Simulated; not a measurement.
**SrHfO$_{3}$: density, localisation and related maps**

Input file:

```
crystal:
  lattice:
    - [5.7148341653, 5.7148341653, 0.0]
    - [5.7148341653, -5.7148341653, 0.0]
    - [0.0, 0.0, -8.2708841155]
  atoms:
    - { symbol: Sr, position: [0.25, 0.75, 0.25] }
    - { symbol: Sr, position: [0.25, 0.25, 0.75] }
    - { symbol: Sr, position: [0.75, 0.25, 0.25] }
    - { symbol: Sr, position: [0.75, 0.75, 0.75] }
    - { symbol: Sr, position: [0.25, 0.25, 0.25] }
    - { symbol: Sr, position: [0.25, 0.75, 0.75] }
    - { symbol: Sr, position: [0.75, 0.75, 0.25] }
    - { symbol: Sr, position: [0.75, 0.25, 0.75] }
    - { symbol: Hf, position: [0.0, 0.5, 0.0] }
    - { symbol: Hf, position: [0.0, 0.0, 0.5] }
    - { symbol: Hf, position: [0.5, 0.0, 0.0] }
    - { symbol: Hf, position: [0.5, 0.5, 0.5] }
    - { symbol: Hf, position: [0.0, 0.0, 0.0] }
    - { symbol: Hf, position: [0.0, 0.5, 0.5] }
    - { symbol: Hf, position: [0.5, 0.5, 0.0] }
    - { symbol: Hf, position: [0.5, 0.0, 0.5] }
    - { symbol: O, position: [0.442601415, 0.25, 0.5] }
    - { symbol: O, position: [0.442601415, 0.75, 0.0] }
    - { symbol: O, position: [0.942601415, 0.75, 0.5] }
    - { symbol: O, position: [0.942601415, 0.25, 1.0] }
    - { symbol: O, position: [0.25, 0.557398585, 0.5] }
    - { symbol: O, position: [0.25, 0.057398585, 0.0] }
    - { symbol: O, position: [0.75, 0.057398585, 0.5] }
    - { symbol: O, position: [0.75, 0.557398585, 0.0] }
    - { symbol: O, position: [0.25, 0.442601415, 1.0] }
    - { symbol: O, position: [0.25, 0.942601415, 0.5] }
    - { symbol: O, position: [0.75, 0.942601415, 1.0] }
    - { symbol: O, position: [0.75, 0.442601415, 0.5] }
    - { symbol: O, position: [0.057398585, 0.75, 1.0] }
    - { symbol: O, position: [0.057398585, 0.25, 0.5] }
    - { symbol: O, position: [0.557398585, 0.25, 1.0] }
    - { symbol: O, position: [0.557398585, 0.75, 0.5] }
    - { symbol: O, position: [0.0, 0.5, 0.75] }
    - { symbol: O, position: [0.0, 0.0, 0.25] }
    - { symbol: O, position: [0.5, 0.0, 0.75] }
    - { symbol: O, position: [0.5, 0.5, 0.25] }
    - { symbol: O, position: [0.0, 0.5, 0.25] }
    - { symbol: O, position: [0.0, 0.0, 0.75] }
    - { symbol: O, position: [0.5, 0.0, 0.25] }
    - { symbol: O, position: [0.5, 0.5, 0.75] }
basis:
  ecutwfc: 420
  xc_grid: 2
kpoints:
  mp_grid: { grid: [2, 2, 2], shift: [0.5, 0.5, 0.5] }
hamiltonian:
  xc: pbesol
scf:
  occupations: { method: gaussian, width: 0.02 }
output:
  forces: true
  stress: true
  eigenvalues: true
  write_density: true
  write_potential: true
  elf: true
  volumetric_format: npy
```

Run with:

```sh
dft run input.yaml --threads 8 --pin off --max-ram 16384MiB --backend cpu --events-out ev --progress --plain --runs-dir out
```

Space group I4/mcm; a structure from a database of computed crystals, not necessarily the ambient phase.

Theory: DFT PBEsol, scalar-relativistic, plane waves, PAW.

The density is the valence pseudo-density of a PAW calculation; it isn't the true density close to the nuclei.

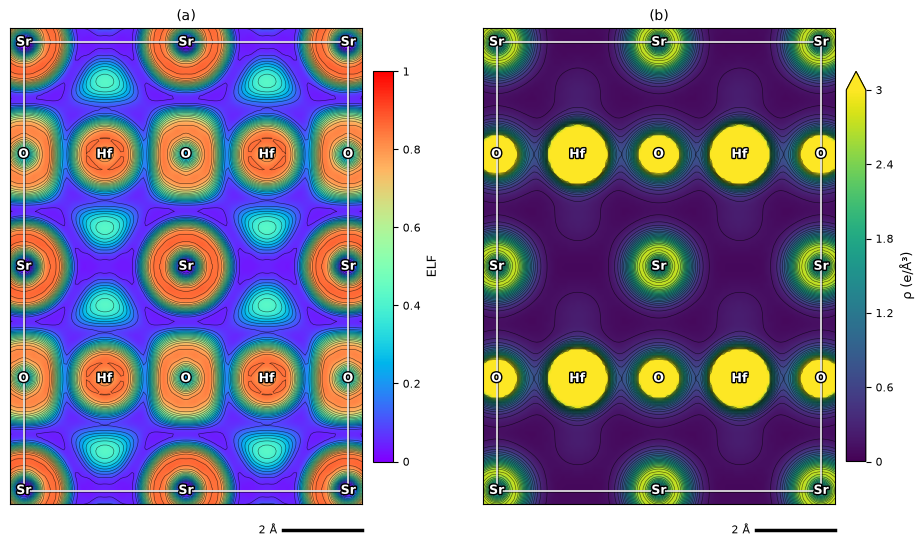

Figure 1. (a) ELF; (b) valence charge density (pseudo) on the (110) plane of the calculation cell.

### Describe what can be read from this map.

The section cuts through Sr, Hf and O sites.
Hf–O (2.07 Å): ρ at the midpoint is about 0.8 e/Å³; the ELF peaks at about 0.85 in the valence shell of O, 0.6 Å from its nucleus, and drops to about 0.20 between the two atoms; no localised pair shows between them.
Sr–O (2.86 Å): ρ is about 0.12 e/Å³ halfway; the ELF is about 0.05 at the midpoint: an ionic contact with no shared pair.
Between the atoms the lowest density in this plane is 0.07 e/Å³.
The features right at Sr and Hf lie inside the PAW spheres, where the map follows smoothed inner orbitals and isn't to be read closely.

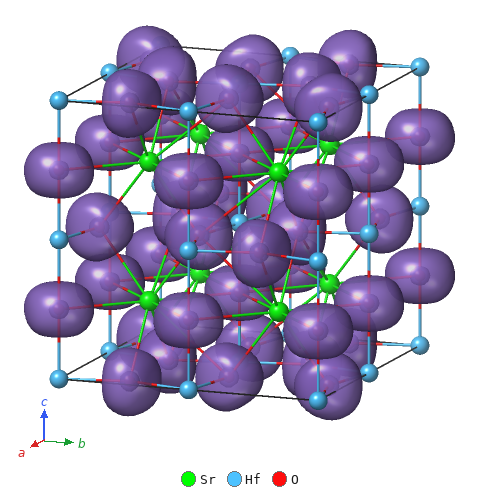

Figure 2. Isosurface of the ELF at 0.6 (purple), seen slightly off an axis. Core shells and regions of very low density are left out. Sticks mark near contacts.

### Identify the bonds, lone pairs and shells in this picture.

The ELF exceeds this value in 24 regions wrapped around O (the valence shell of each), counted in one cell of 40 atoms. Any copies at cell faces, edges or corners count once.


 Sr–O (2.59 Å): the ELF is about 0.10 at the midpoint; a closed-shell, largely ionic contact.

### Does the calculation make it a metal, or give it a gap?

It is gapped, with a Kohn–Sham gap of 4.8 eV on the k-point mesh, an upper bound to the gap of this method.

Cost: the PBEsol single point behind this (40 atoms in its input) took 6.1 s of wall time on 8 threads of Arm Neoverse N1, with a peak memory of 1 GiB. The host was shared with other jobs. The program was a development build.
